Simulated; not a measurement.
**One crystal, many levels of theory: GaS (layers cut from the bulk crystal)**

Aim: the gap of GaS (layers cut from the bulk crystal) at several levels of theory on one structure, with the time that each takes.

Calculated with an electronic-structure code; density functionals, hybrids and G0W0, plane waves, PAW.

## (1) Set-up

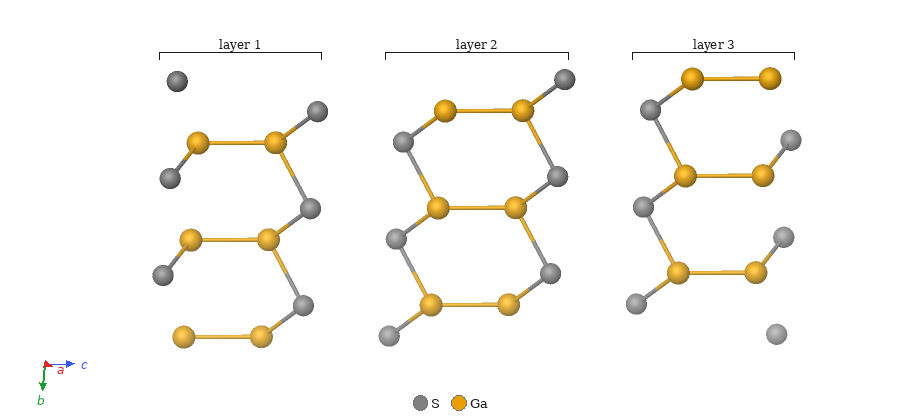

The cell as given, from the side, with the c axis across the page (sulfur grey, gallium orange). 1×3×1 cells are drawn. Bonds to atoms that aren't drawn are left out.

The cell holds 12 atoms: 6 S and 6 Ga. Cell: a = 3.547 Å, b = 3.547 Å, c = 62.400 Å, α = 90.0°, β = 90.0°, γ = 120.0°. It derives from GaS. Regions: layer 1, 4 atoms (2 S and 2 Ga); layer 2, 4 atoms (2 S and 2 Ga); layer 3, 4 atoms (2 S and 2 Ga). Vacuum lies along c.

The structure was relaxed with PBEsol-D3(BJ). At the settings of the band run the largest force is still 0.06 eV/Å. The runs that relaxed it are not among those shown. The Coulomb interaction is cut off across the vacuum.

## (2) PBEsol on the 6×6×1 mesh

The cheap functional maps the bands first; the places of the edges decide which points the dearer methods must see.

This step: DFT, PBEsol, plane waves, PAW; PAW set soft_1.

input.yaml

```yaml
crystal:
  lattice:
    - [3.546682713, 0.0, 0.0]
    - [-1.7733413565, 3.0715173286, 0.0]
    - [0.0, 0.0, 62.4]
  atoms:
    - { symbol: S, position: [0.7619484633, 0.2380515367, 0.3430951414] }
    - { symbol: Ga, position: [0.0952817967, 0.9047182033, 0.3605899108] }
    - { symbol: Ga, position: [0.0952817967, 0.9047182033, 0.3993450493] }
    - { symbol: S, position: [0.42861513, 0.57138487, 0.4167688374] }
    - { symbol: S, position: [0.0952817967, 0.9047182033, 0.4632250807] }
    - { symbol: Ga, position: [0.42861513, 0.57138487, 0.4806389071] }
    - { symbol: Ga, position: [0.42861513, 0.57138487, 0.5193610929] }
    - { symbol: S, position: [0.7619484633, 0.2380515367, 0.5367749193] }
    - { symbol: S, position: [0.42861513, 0.57138487, 0.5832311626] }
    - { symbol: Ga, position: [0.7619484633, 0.2380515367, 0.6006549507] }
    - { symbol: Ga, position: [0.7619484633, 0.2380515367, 0.6394100892] }
    - { symbol: S, position: [0.0952817967, 0.9047182033, 0.6569048586] }
  periodic: [true, true, false]
kpoints:
  mp_grid: { grid: [6, 6, 1] }
  band_path:
    path:
      - [0, 0, 0]
      - [0.5, 0, 0]
      - [0.3333333333333, 0.3333333333333, 0]
      - [0, 0, 0]
    npoints: 10
hamiltonian:
  xc: pbesol
  pseudopotentials: { kind: paw, paw: { folder: soft_1 }, xc_functional: pbe }
scf:
  occupations: { method: fermi_dirac, width: 0.02 }
  n_extra_bands: 8
output:
  eigenvalues: true
  forces: true
  stress: true
  write_density: true
  write_potential: true
  elf: true
  volumetric_format: npy
```

Run with:

```bash
dft run input.yaml --threads 4 --pin off --max-ram 17510MiB --backend cpu --events-out ev --progress --plain --runs-dir out
```

Numbers of over 12 decimals in the logs are rounded to 6 here.

The program printed:

```text
scf.n_extra_bands = 8 over 57 filled bands (N_el = 114.0): the run solves 65 bands
Engine: dft, aarch64-unknown-linux-gnu
Pseudopotentials: kind: paw
Pseudopotential: S, paw, valence charge 6, recommended cutoff 420 eV (normal), soft_1/S.paw
Pseudopotential: Ga, paw, valence charge 13, recommended cutoff 420 eV (normal), soft_1/Ga.paw
Functional definition: PBEsol
  exchange = pbesol_x
  correlation = pbesol_c
Crystal: 12 atoms, lattice volume = 679.767 Å³
Basis set: ecut = 420 eV, 13163 PW (Γ), exchange–correlation on 48×48×864 points (8 copies of the dense FFT grid, shifted against one another)
Bands: 65, of which v1, the nominal top of the filled ones, is band 57 counted from 1 (56 counted from 0)
Symmetry: 12 space group operations
Space group: P-3m1 (ITA 164), of the structure as read, at distance tolerance 8.8e-5 Å
k-points: 7 of 36
Non-local potential: S, projectors of the file, l = 0: 2, l = 1: 2, l = 2: 1
Non-local potential: Ga, projectors of the file, l = 0: 2, l = 1: 2, l = 2: 3, l = 3: 1
PAW form: soft (Blöchl's): semilocal exchange-correlation on the pseudo side does not see the compensation charge
PAW frozen core: S, regenerated for the run's functional, and the local potential with it (the file was generated under x = pbe(κ = 0.804, μ = 0.219515), c = pbe(β = 0.066725))
PAW frozen core: Ga, regenerated for the run's functional, and the local potential with it (the file was generated under x = pbe(κ = 0.804, μ = 0.219515), c = pbe(β = 0.066725))
PAW one-centre angular grid: S, 110 points (default); XC on 64 Gauss nodes
PAW one-centre angular grid: Ga, 590 points (default); XC on 64 Gauss nodes
Initial density: superposition of atomic densities (neutral atoms: chi_scale 0, normalization atom)
Initial wavefunctions: pseudopotential atomic-orbital guess
Functional: x = pbesol(κ = 0.804, μ = 0.123457), c = pbesol(β = 0.046)
SCF iter   1: F=—  HF=-27777.508658 eV  |F-HF|=—  |Δ(HF+E_count)|=         —  Δρ=2.59e-2  dr2=4.72e0  ethr=3.10e-3  ⟨swp⟩=12.6  Hψ=2702  notcnv=0
preconditioner: auto → Resta (q_TF=auto, 2.026 Å⁻¹)  ε∞=2.3  [insulator: Δε(μ)=2.061 eV  Ē_g=13.144 eV  σ=0.020 eV  W_gap=1.00  n_scr=40 (ndim 8)  ℏωp=15.2 eV  f_vac=0.629  D(μ)=0.00/eV (n_scr^D=0)  ε∞_Penn≈2.3  vacuum switching on, ρ_ref=1.3e-2 e/Å³]
SCF iter   2: F=—  HF=-27776.423061 eV  |F-HF|=—  |Δ(HF+E_count)|=    1.09e0  Δρ=1.39e-2  dr2=9.11e-1  ethr=3.10e-3  ⟨swp⟩=4.3  Hψ=1165  notcnv=0  defer=14
SCF iter   3: F=—  HF=-27776.341213 eV  |F-HF|=—  |Δ(HF+E_count)|=   8.18e-2  Δρ=5.51e-3  dr2=1.87e-1  ethr=7.99e-4  ⟨swp⟩=4.0  Hψ=989  notcnv=0  defer=14
SCF iter   4: F=—  HF=-27776.318847 eV  |F-HF|=—  |Δ(HF+E_count)|=   2.24e-2  Δρ=1.49e-3  dr2=1.14e-2  ethr=1.64e-4  ⟨swp⟩=3.9  Hψ=1154  notcnv=0  defer=14
SCF iter   5: F=—  HF=-27776.318409 eV  |F-HF|=—  |Δ(HF+E_count)|=   4.38e-4  Δρ=3.45e-4  dr2=2.17e-3  ethr=1.00e-5  ⟨swp⟩=2.6  Hψ=1099  notcnv=0  defer=14
SCF iter   6: F=—  HF=-27776.318131 eV  |F-HF|=—  |Δ(HF+E_count)|=   2.78e-4  Δρ=1.79e-4  dr2=6.92e-4  ethr=1.90e-6  ⟨swp⟩=2.7  Hψ=979  notcnv=0  defer=14
SCF iter   7: F=—  HF=-27776.318188 eV  |F-HF|=—  |Δ(HF+E_count)|=   5.70e-5  Δρ=8.52e-5  dr2=9.83e-5  ethr=6.07e-7  ⟨swp⟩=3.3  Hψ=960  notcnv=0  defer=14
SCF iter   8: F=—  HF=-27776.318408 eV  |F-HF|=—  |Δ(HF+E_count)|=   2.20e-4  Δρ=2.77e-5  dr2=7.58e-6  ethr=8.62e-8  ⟨swp⟩=2.7  Hψ=941  notcnv=0  defer=14
SCF iter   9: F=—  HF=-27776.318414 eV  |F-HF|=—  |Δ(HF+E_count)|=   6.37e-6  Δρ=9.85e-6  dr2=2.27e-6  ethr=6.65e-9  ⟨swp⟩=2.7  Hψ=1044  notcnv=0  defer=14
SCF iter  10: F=—  HF=-27776.318414 eV  |F-HF|=—  |Δ(HF+E_count)|=   1.91e-7  Δρ=3.02e-6  dr2=1.42e-7  ethr=1.99e-9  ⟨swp⟩=2.9  Hψ=885  notcnv=0  defer=14
SCF iter  11: F=-27776.318414 eV  HF=-27776.318414 eV  |F-HF|=8.16e-9  |Δ(HF+E_count)|=   1.82e-8  Δρ=8.86e-7  dr2=5.00e-9  ethr=8.77e-11  ⟨swp⟩=26.7  Hψ=5333  notcnv=0
SCF 1 converged in 11 iterations: F = -27776.318414 eV  dr2 = 5.00e-9
[...]
NSCF: frozen V_eff on 31 k-points
SCF converged after 11 iterations
Free energy (F): -27776.318414 eV
Harris-Foulkes:  -27776.318414 eV  (|F-HF|=8.16e-9)
Internal energy: -27776.318414 eV  (E = F + TS)
E sigma→0 (E₀):  -27776.318414 eV
Fermi energy:    -4.808100 eV
--- Per-component energies (eV) ---
  E_band       = -1834.100741
  E_kinetic    = 1306.606920
  E_local      = -904575.362739  (includes V_loc(G=0)·N_el)
  E_nonlocal   = -343.557844
  E_hartree    = 452555.361117
  E_xc         = -905.578702
  E_vxc        = -832.375962  (∫ρ·V_xc dr)
  E_paw        = -15265.929538  (= ΣΔE_a)
  E_vpaw       = -2500.128991  (= ΣTr[D̂ρ^β])
  E_aug_tail   = -0.001258  (compensation charges beyond the density's cutoff)
  E_ewald      = 439446.594059
  E_core_change = 5.549571  (= ΣΔE_core)
  E_smearing   = -0.000000  (= −TS)
  E_closure    = -0.000000  (closes the sum)
  Σ components = -27776.318414   (vs F -27776.318414, Δ=0.00e0)
--- Forces (eV/Å), atoms counted from 1 ---
  atom   1  S     -0.00000000    -0.00000000    -0.06110116
  atom   2  Ga     0.00000000    -0.00000000    -0.04433283
  atom   3  Ga     0.00000000     0.00000000    -0.02944307
  atom   4  S      0.00000000     0.00000000    -0.00623008
  atom   5  S      0.00000000    -0.00000000    -0.00015321
  atom   6  Ga     0.00000000    -0.00000000     0.01286617
  atom   7  Ga     0.00000000     0.00000000    -0.01286617
  atom   8  S      0.00000000     0.00000000     0.00015321
  atom   9  S      0.00000000    -0.00000000     0.00623008
  atom  10  Ga    -0.00000000    -0.00000000     0.02944307
  atom  11  Ga     0.00000000     0.00000000     0.04433283
  atom  12  S      0.00000000     0.00000000     0.06110116
  max |Σ_I F_I| component: 1.39e-17 eV/Å
--- 2D stress c σ (N/m, compression-positive) ---
        4.100907      -0.000000       0.000000
       -0.000000       4.100907       0.000000
        0.000000       0.000000       0.000000
  P = ½ c Tr σ = 4.1009 N/m
--- Band table (eV; the first three rows and the last of 7) ---
  k-point 0: bands = [... 53 lower, -6.9234, -6.8966, -6.3011, -5.6675, -3.7142, -3.4294, -3.1822, -2.6049, ... 4 higher]
  k-point 1: bands = [... 53 lower, -7.2704, -6.5575, -6.1682, -5.7877, -2.7857, -2.7008, -2.5967, -2.0249, ... 4 higher]
  k-point 2: bands = [... 53 lower, -7.8659, -6.7519, -6.6616, -6.5955, -3.7154, -3.4715, -3.2481, -2.9367, ... 4 higher]
  k-point 6: bands = [... 53 lower, -8.1952, -7.5739, -7.5739, -7.4937, -3.2447, -3.2447, -2.9515, -2.8665, ... 4 higher]
```

Run time: 19 s. Hardware: 4 threads of Arm Neoverse V2, shared host; peak memory 1.6 GiB; 74 s of CPU time.

The column dr2 measures how far the density is from self-consistency, as an energy; F and HF (Harris–Foulkes) agree once it is small.

Numbers from this step:

| Property | Result |
| --- | --- |
| filled bands | 57 |
| gap | 1.733 eV |
| valence top at | k = (0.033, 0.033, 0.000) |
| conduction bottom at | M |
| least direct gap | 1.953 eV |
| cell height | 62.40 Å |
| thickness between outer atoms | 19.58 Å |
| ionisation potential (top face) | 5.660 eV |
| electron affinity (top face) | 3.927 eV |

The gap is indirect, with the least direct gap 0.22 eV higher.

## (3) PBEsol+SOC on the 6×6×1 mesh

The many-body steps leave out spin-orbit coupling, so its effect is taken from a two-component run, with twice the bands.

This step: DFT, PBEsol with spin-orbit coupling, plane waves, PAW; PAW set soft_1.

Changes to input.yaml since step 2:

```diff
@@ -23,13 +23,16 @@
     path:
-      - [0, 0, 0]
-      - [0.5, 0, 0]
-      - [0.3333333333333, 0.3333333333333, 0]
-      - [0, 0, 0]
-    npoints: 10
+      - [0.0, 0.0, 0.0]
+      - [0.5, 0.0, 0.0]
+      - [0.3333333333, 0.3333333333, 0.0]
+      - [0.0333333333, 0.0333333333, 0.0]
+    npoints: 1
 hamiltonian:
   xc: pbesol
-  pseudopotentials: { kind: paw, paw: { folder: soft_1 }, xc_functional: pbe }
+  pseudopotentials: { kind: paw_fr, paw: { folder: soft_1 }, xc_functional: pbe }
 scf:
-  occupations: { method: fermi_dirac, width: 0.02 }
-  n_extra_bands: 8
+  occupations: { method: fixed }
+  n_extra_bands: 16
+magnetization:
+  noncollinear: true
+  spin_orbit: true
 output:
@@ -38,5 +41 @@
   stress: true
-  write_density: true
-  write_potential: true
-  elf: true
-  volumetric_format: npy
```

The program printed:

```text
[...]
non-collinear run that drives no moment, with spin-orbit: no starting moment large enough to seed its density (crystal.atoms[].spin), no starting occupations that ask for one, no magnetisation constraint and no magnetic field, so the semilocal B_xc is pinned to zero
Crystal: 12 atoms, lattice volume = 679.767 Å³
Basis set: ecut = 420 eV, 13163 PW (Γ), exchange–correlation on 48×48×864 points (8 copies of the dense FFT grid, shifted against one another)
Bands: 130, of which v1, the nominal top of the filled ones, is band 114 counted from 1 (113 counted from 0)
Symmetry: 12 space group operations + 12 with time reversal
[...]
k-points: 7 of 36
Projection manifold: j_resolved (fully-relativistic pseudo-atomic orbitals)
[...]
atom   8  S     -0.00000000     0.00000000    -0.00123315
  atom   9  S     -0.00000000    -0.00000000     0.00756260
  atom  10  Ga     0.00000000    -0.00000000     0.03013973
  atom  11  Ga     0.00000000     0.00000000     0.04366571
  atom  12  S      0.00000000     0.00000000     0.05971762
  max |Σ_I F_I| component: 3.82e-17 eV/Å
--- 2D stress c σ (N/m, compression-positive) ---
        4.073055      -0.000000       0.000000
       -0.000000       4.073055       0.000000
        0.000000       0.000000       0.000000
  P = ½ c Tr σ = 4.0731 N/m
--- Band table (eV; the first three rows and the last of 7) ---
  k-point 0: bands = [... 110 lower, -6.2978, -6.2978, -5.6655, -5.6655, -3.7135, -3.7135, -3.4289, -3.4289, ... 12 higher]
  k-point 1: bands = [... 110 lower, -6.1671, -6.1671, -5.7869, -5.7869, -2.7859, -2.7859, -2.7009, -2.7009, ... 12 higher]
  k-point 2: bands = [... 110 lower, -6.6608, -6.6608, -6.5947, -6.5947, -3.7153, -3.7153, -3.4715, -3.4715, ... 12 higher]
  k-point 6: bands = [... 110 lower, -7.5723, -7.5723, -7.4939, -7.4939, -3.2456, -3.2456, -3.2438, -3.2438, ... 12 higher]
[key lines of the parts left out:]
SCF converged after 11 iterations
Magnetization: |M| = 0.0000 μB,  M = (+0.0000, +0.0000, +0.0000) μB
Free energy (F): -27776.805541 eV
Fermi energy:    -5.665460 eV
```

The job ended after 1.8 min (4 threads; peak memory 4.8 GiB; 7.3 min of CPU time).

This step gave:

```
gap                             : 1.731 eV
valence top at                  : k = (0.033, 0.033, 0.000)
conduction bottom at            : M
least direct gap                : 1.952 eV
cell height                     : 62.40 Å
thickness between outer atoms   : 19.58 Å
ionisation potential (top face) : 5.658 eV
electron affinity (top face)    : 3.927 eV
```

The gap is that of PBEsol.

## (4) HSE06 on the 6×6×1 mesh

The screened hybrid is the usual rung above semilocal functionals: a quarter of exact exchange, cut off beyond a few ångström.

This step: DFT, HSE06, plane waves, PAW; PAW set soft_1.

Changes to input.yaml since step 3:

```diff
@@ -29,13 +29,8 @@
 hamiltonian:
-  xc: pbesol
-  pseudopotentials: { kind: paw_fr, paw: { folder: soft_1 }, xc_functional: pbe }
+  xc: hse06
+  pseudopotentials: { kind: paw, paw: { folder: soft_1 } }
 scf:
   occupations: { method: fixed }
-  n_extra_bands: 16
-magnetization:
-  noncollinear: true
-  spin_orbit: true
+  n_extra_bands: 8
 output:
   eigenvalues: true
-  forces: true
-  stress: true
```

The program printed:

```text
[...]
davidson cushion auto → on  (no smearing: the cushion is to keep the highest requested band from converging to the state above it; pin scf.eigensolver.cushion to override)
Crystal: 12 atoms, lattice volume = 679.767 Å³
Basis set: ecut = 420 eV, 13163 PW (Γ)
Bands: 65, of which v1, the nominal top of the filled ones, is band 57 counted from 1 (56 counted from 0)
[... 1 set-up line as in the run before ...]
[...]
k-points: 7 of 36
[...]
k-point 0: bands = [... 53 lower, -7.6093, -7.4920, -6.8652, -6.2137, -3.1672, -2.9111, -2.6543, -2.0360, ... 4 higher]
  k-point 1: bands = [... 53 lower, -7.9793, -7.1658, -6.7631, -6.3658, -2.2638, -2.1760, -2.0584, -1.4813, ... 4 higher]
  k-point 2: bands = [... 53 lower, -8.6223, -7.3571, -7.2773, -7.2171, -3.3801, -3.1241, -2.8437, -2.5006, ... 4 higher]
  k-point 6: bands = [... 53 lower, -9.0297, -8.2326, -8.2326, -8.1577, -2.9432, -2.9432, -2.6372, -2.5705, ... 4 higher]
  the weakly bound empty levels are not read free of the cell's end (exact_exchange)
[key lines of the parts left out:]
Free energy (F): -28124.586247 eV
Fermi energy:    -6.213669 eV
```

Elapsed: 7.6 min, on 4 threads; peak memory 13 GiB.

This step gave:

* gap: 2.534 eV
* valence top at: Γ
* conduction bottom at: M
* least direct gap: 3.046 eV
* ionisation potential (top face): 6.214 eV
* electron affinity (top face): 3.679 eV

The gap stands +0.80 eV against PBEsol.

## (5) G0W0@PBEsol, 6×6×1 mesh, 545 empty bands, screening to 50 eV, PAW set soft_1 files

Now the one-shot GW correction: screening in the RPA, then the self-energy of the levels asked for. This step takes PAW set soft_1 files.

This step: G0W0 on PBEsol, plane waves, PAW; PAW set soft_1.

Changes to input.yaml since step 4:

```diff
@@ -21,16 +21,13 @@
   mp_grid: { grid: [6, 6, 1] }
-  band_path:
-    path:
-      - [0.0, 0.0, 0.0]
-      - [0.5, 0.0, 0.0]
-      - [0.3333333333, 0.3333333333, 0.0]
-      - [0.0333333333, 0.0333333333, 0.0]
-    npoints: 1
 hamiltonian:
-  xc: hse06
-  pseudopotentials: { kind: paw, paw: { folder: soft_1 } }
+  xc: pbesol
+  pseudopotentials: { kind: paw, paw: { folder: soft_1 }, xc_functional: pbe }
 scf:
   occupations: { method: fixed }
-  n_extra_bands: 8
-output:
-  eigenvalues: true
+  convergence: { dr2_threshold: 1.0e-10 }
+gw:
+  n_empty_bands: 545
+  ecut_chi: 50.0
+  qp_bands: [v4, c4]
+  qp_kpoints: band_edges
+  screening: { model: contour_deformation }
```

The program printed:

```text
[...]
Crystal: 12 atoms, lattice volume = 679.767 Å³
Basis set: ecut = 420 eV, 13163 PW (Γ)
Bands: 69, of which v1, the nominal top of the filled ones, is band 57 counted from 1 (56 counted from 0)
[... 1 set-up line as in the run before ...]
[...]
k-points: 7 of 36
[...]
0    61     -2.6048    -8.8042    -3.9000   -13.6697  0.7922    -1.6258    -1.6393  root
[...]
6    58     -3.2446    -7.1077    -3.4929   -11.1537  0.7924    -2.6876    -2.6916  root
     6    59     -3.2446    -7.1077    -3.4929   -11.1537  0.7924    -2.6876    -2.6916  root
     6    60     -2.9514    -7.6192    -3.5232   -11.7827  0.7861    -2.3050    -2.3111  root
     6    61     -2.8664    -7.5087    -3.5126   -11.6419  0.7840    -2.2399    -2.2459  root
[key lines of the parts left out:]
SCF converged after 15 iterations
Free energy (F): -27776.318474 eV
Fermi energy:    -5.667398 eV
```

Wall time 14 min (4 threads); peak memory 5.8 GiB.

Numbers from this step:

| Item | Value |
| --- | --- |
| bands summed | 602 |
| plane waves in the screening matrix | 515 |
| G0W0 gap on the mesh | 2.534 eV |
| k of the valence top | 0, 0, 0 |
| k of the conduction bottom | 0, -0.5, 0 |
| starting gap on the mesh | 1.740 eV |
| least direct G0W0 gap on the computed points | 3.155 eV |

The gap on the mesh goes from 1.74 eV to 2.53 eV, a correction of +0.79 eV. Between the two edge states, bare exchange in place of the xc potential would open the gap by 5.68 eV, and correlation takes back 4.88 eV.

## (6) The ladder

Times are wall times on 4 threads of Arm Neoverse V2, shared host, good to a factor of about two. G0W0 rows are gaps on the mesh, lowered by the amount that the mesh misses the start's edges, a rough step that assumes the same correction there, and left as they are where G0W0 moved an edge. Each GW time includes its own self-consistent start, and the row with a band path holds that path's cost.

| level | mesh | empty bands, cutoff | gap (eV) | least direct gap (eV) | time |
| --- | --- | --- | --- | --- | --- |
| PBEsol | 6×6×1 | - | 1.73 | 1.95 | 19 s |
| PBEsol+SOC | 6×6×1 | - | 1.73 | 1.95 | 1.8 min |
| HSE06 | 6×6×1 | - | 2.53 | 3.05 | 7.6 min |
| G0W0@PBEsol | 6×6×1 | 545, 50 eV | 2.53 | - | 14 min |

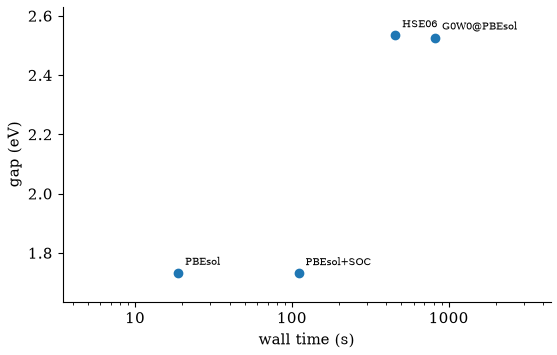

Gap against wall time for each level.

## (7) Results

```json
{"PBEsol": "1.73 eV", "PBEsol+SOC": "1.73 eV", "HSE06": "2.53 eV", "G0W0@PBEsol": "2.53 eV (602 bands)", "how G0W0 is read": "gap on the mesh, lowered by the amount that the mesh misses the start's edges, a rough step that assumes the same correction there", "known limits": "not at the basis limit; coarse mesh for a sheet; no spin-orbit coupling"}
```

The lowest rung within 0.25 eV of G0W0@PBEsol is HSE06 (2.53 eV). Of the functionals, HSE06 lies nearest G0W0@PBEsol (+0.01 eV). Spin-orbit coupling changes the PBEsol gap by −0.001 eV; only rows marked SOC hold it. Bands and cutoff are finite, so the gap is not at the basis limit. The miss can reach some tenths of an eV and take either sign; the mesh is an error of its own. The mesh in the plane is coarse for a sheet; gap and any exciton binding can still move on denser ones.

[Paths, hosts, dates, memory and timing lines, banners, echoed tables and standing remarks are left out of the program output.]

[Logs are printed without paths, hosts, clocks, repeated set-up lines and the standing remarks that a program may print on its own settings, such as how far it seeks lower states.]

[Runs of the session that timed out or met a known fault of the program may be left out.]

[Cells called generated may have been cut or substituted from an entry of the Crystallography Open Database or the Materials Project.]

[Hosts, paths, dates, database ids (printed as entryN), source tags and the programs' standing remarks are cut or masked in the printed files.]
